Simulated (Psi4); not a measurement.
# PH3 (phosphine): BLYP/aug-cc-pVTZ

Aim: the energy change on altering one bond length of PH3 (phosphine) at BLYP/aug-cc-pVTZ, from 2 runs. The job is set up through a Python script.

The calculation is run with Psi4 1.11.

**Experimental background.**

NIST CCCBDB quotes, for the gas: dipole moment 0.58 D.

How close the calculation comes is told below.

### 1 The system as given

PH3 has 4 atoms, charge 0, and is taken as a singlet. SMILES: `P`. The shape is that of a PBE0-D4/def2-TZVP optimisation.

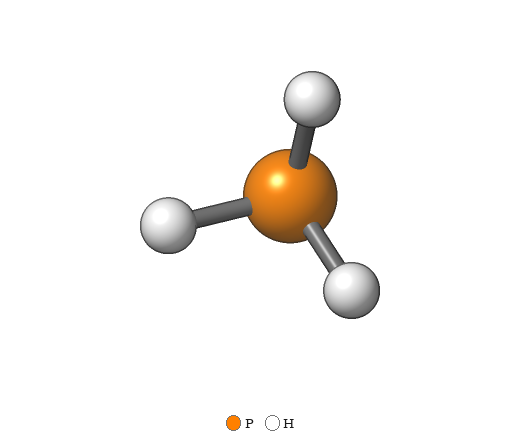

The structure, seen from a chosen angle (phosphorus orange, hydrogen white).

### 2 The energy at BLYP/aug-cc-pVTZ

h3p.py

```python
import psi4

psi4.set_memory('1600 MB')
psi4.set_num_threads(1)
psi4.set_output_file('run.log', False)

m = psi4.geometry("""
0 1
P      0.346000    -0.326500    -0.332800
H      0.630900    -0.034000     1.027000
H     -1.005500    -0.663000    -0.057200
H      0.028700     1.023500    -0.636900
symmetry c1
""")

psi4.set_options({
    'basis': 'aug-cc-pVTZ',
    'reference': 'rks',
    'puream': True,
    'e_convergence': 1e-09,
    'd_convergence': 1e-08,
    'scf_type': 'pk',
    'dft_radial_points': 99,
    'dft_spherical_points': 590,
})

result = psi4.energy('BLYP', molecule=m)
print(f'BLYP energy: {result:.10f} Eh')
for k, v in sorted(psi4.core.scalar_variables().items()):
    print(f'{k:45s} {v:18.10f}')
```

The run is started by

```bash
$ python h3p.py
```

run.log:

```text
[...]
  Running in c1 symmetry.
[...]
  Nuclear repulsion =   17.542621841641523
[...]
  Multiplicity = 1
[...]
  Nalpha       = 9
  Nbeta        = 9
[...]
    Number of basis functions: 119
[...]
   @RKS iter   1:  -343.05203704888731   -1.77896e-01   3.54956e-03 DIIS/ADIIS
[...]
   @RKS iter  10:  -343.14633370100466   -1.87583e-12   3.03644e-10 DIIS
[...]
    Orbital Energies [Eh]
    ---------------------
    Doubly Occupied:
       1A    -76.393243     2A     -6.308573     3A     -4.534084
       4A     -4.534084     5A     -4.529548     6A     -0.582394
       7A     -0.342197     8A     -0.342166     9A     -0.242699
[...]
  @RKS Final Energy:  -343.14633370100466
   => Energetics <=
    Nuclear Repulsion Energy =             17.5426218416415232
    One-Electron Energy =                -508.4426330548425312
    Two-Electron Energy =                 172.0444651010097061
    DFT Exchange-Correlation Energy =     -24.2907875888133837
    Empirical Dispersion Energy =           0.0000000000000000
    VV10 Nonlocal Energy =                  0.0000000000000000
    Total Energy =                       -343.1463337010046644
[...]
 Multipole Moments:
 ------------------------------------------------------------------------------------
     Multipole            Electronic (a.u.)      Nuclear  (a.u.)        Total (a.u.)
 ------------------------------------------------------------------------------------
 L = 1.  Multiply by 2.5417464519 to convert [e a0] to [Debye]
 Dipole X            :          1.0912486           -1.2197313           -0.1284827
 Dipole Y            :         -1.0297930            1.1510724            0.1212794
 Dipole Z            :         -1.0498370            1.1733711            0.1235341
 Magnitude           :                                                    0.2155856
[...]
```

Standard output:

```text
BLYP energy: -343.1463337010 Eh
CURRENT ENERGY                                   -343.1463337010
CURRENT REFERENCE ENERGY                         -343.1463337010
DD SOLVATION ENERGY                                 0.0000000000
DFT FUNCTIONAL TOTAL ENERGY                      -343.1463337010
DFT TOTAL ENERGY                                 -343.1463337010
DFT VV10 ENERGY                                     0.0000000000
DFT XC ENERGY                                     -24.2907875888
GRID ELECTRONS ALPHA                                9.0000001282
GRID ELECTRONS BETA                                 9.0000001282
GRID ELECTRONS TOTAL                               18.0000002565
NUCLEAR REPULSION ENERGY                           17.5426218416
ONE-ELECTRON ENERGY                              -508.4426330548
PCM POLARIZATION ENERGY                             0.0000000000
PE ENERGY                                           0.0000000000
SCF ITERATION ENERGY                             -343.1463337010
SCF ITERATIONS                                     10.0000000000
SCF TOTAL ENERGY                                 -343.1463337010
TWO-ELECTRON ENERGY                               172.0444651010
XC GRID RADIAL POINTS                              99.0000000000
XC GRID SPHERICAL POINTS                          590.0000000000
XC GRID TOTAL POINTS                           227386.0000000000
```

Wall time 26 s (1 thread of Intel Xeon Platinum 8259CL at 2.50GHz (Skylake/Cascade Lake), shared host); peak memory 0.9 GiB.

### 3 The distorted shape

calc.py

```python
import psi4

psi4.set_memory(1600000000)
psi4.set_num_threads(1)
psi4.set_output_file('run.log', False)

m = psi4.geometry("""
P      0.504648    -1.001493    -0.180752
H      0.789548    -0.708993     1.179048
H     -0.846852    -1.337993     0.094848
H      0.028700     1.023500    -0.636900
symmetry c1
no_reorient
no_com
""")

options = {'basis': 'aug-cc-pVTZ', 'puream': True, 'e_convergence': 1e-09, 'd_convergence': 1e-08, 'scf_type': 'pk', 'dft_radial_points': 99, 'dft_spherical_points': 590}
psi4.set_options(options)

e_tot, wfn = psi4.energy("blyp", molecule=m, return_wfn=True)
psi4.oeprop(wfn, "QUADRUPOLE", "DIPOLE", "WIBERG_LOWDIN_INDICES")
print(f'blyp energy: {e_tot:.10f} Eh')
```

The run is started by

```bash
$ python calc.py
```

run.log:

```text
[...]
  Running in c1 symmetry.
[...]
  Nuclear repulsion =   15.569137306333706
[...]
  Multiplicity = 1
[...]
  Nalpha       = 9
  Nbeta        = 9
[...]
    Number of basis functions: 119
[...]
   @RKS iter   1:  -342.97501661202773   -2.32730e-01   3.58045e-03 ADIIS/DIIS
[...]
   @RKS iter  11:  -343.08118337254319   -1.93268e-12   2.51693e-09 DIIS
[...]
    Orbital Energies [Eh]
    ---------------------
    Doubly Occupied:
       1A    -76.427963     2A     -6.337143     3A     -4.564800
       4A     -4.561923     5A     -4.558298     6A     -0.572736
       7A     -0.352082     8A     -0.289413     9A     -0.248395
[...]
  @RKS Final Energy:  -343.08118337254319
   => Energetics <=
    Nuclear Repulsion Energy =             15.5691373063337064
    One-Electron Energy =                -504.2374925505461647
    Two-Electron Energy =                 169.7608482024447198
    DFT Exchange-Correlation Energy =     -24.1736763307754288
    Empirical Dispersion Energy =           0.0000000000000000
    VV10 Nonlocal Energy =                  0.0000000000000000
    Total Energy =                       -343.0811833725431939
[...]
 Multipole Moments:
 ------------------------------------------------------------------------------------
     Multipole            Electronic (a.u.)      Nuclear  (a.u.)        Total (a.u.)
 ------------------------------------------------------------------------------------
 L = 1.  Multiply by 2.5417464519 to convert [e a0] to [Debye]
 Dipole X            :        -14.3111529           14.2506439           -0.0605090
 Dipole Y            :         30.0963327          -30.3223205           -0.2259878
 Dipole Z            :          4.1422200           -3.9198287            0.2223914
 Magnitude           :                                                    0.3227844
 L = 2.  Multiply by 1.3450342976 to convert [e a0^2] to [Debye ang]
 Quadrupole XX       :        -30.5332352           18.4317372          -12.1014980
 Quadrupole XY       :         25.3565379          -24.9201370            0.4364008
[...]
```

On the terminal:

```text
blyp energy: -343.0811833725 Eh
```

It took 27 s on 1 thread of Intel Xeon Platinum 8259CL at 2.50GHz (Skylake/Cascade Lake), shared host; peak memory 0.9 GiB.

### 4 Summary of results

Level: BLYP/aug-cc-pVTZ.

| quantity | value |
| --- | --- |
| first shape: total energy | -343.14633 Eh |
| first shape: dipole moment | 0.55 D |
| first shape: HOMO energy | -6.60 eV |
| first shape: LUMO energy | -0.72 eV |
| first shape: HOMO–LUMO gap | 5.89 eV |
| distorted shape: total energy | -343.08118 Eh |
| distorted shape: dipole moment | 0.82 D |
| distorted shape: HOMO energy | -6.76 eV |
| distorted shape: LUMO energy | -3.07 eV |
| distorted shape: HOMO–LUMO gap | 3.69 eV |
| energy change with the P1–H4 bond stretched from 1.420 to 2.130 Å | 1.773 eV |

One bond (distorted shape) is far stretched, which a spin-restricted single reference describes badly; a broken-symmetry solution may lie lower. With the P1–H4 bond stretched from 1.420 to 2.130 Å the energy rises by 1.77 eV (41 kcal/mol). The first shape isn't relaxed at this level, so the change isn't measured from a minimum. A restricted reference can't describe the breaking bond well at this length. The measured dipole moment is 0.58 D (NIST CCCBDB); the computed value is 0.03 D (6 %) too low.
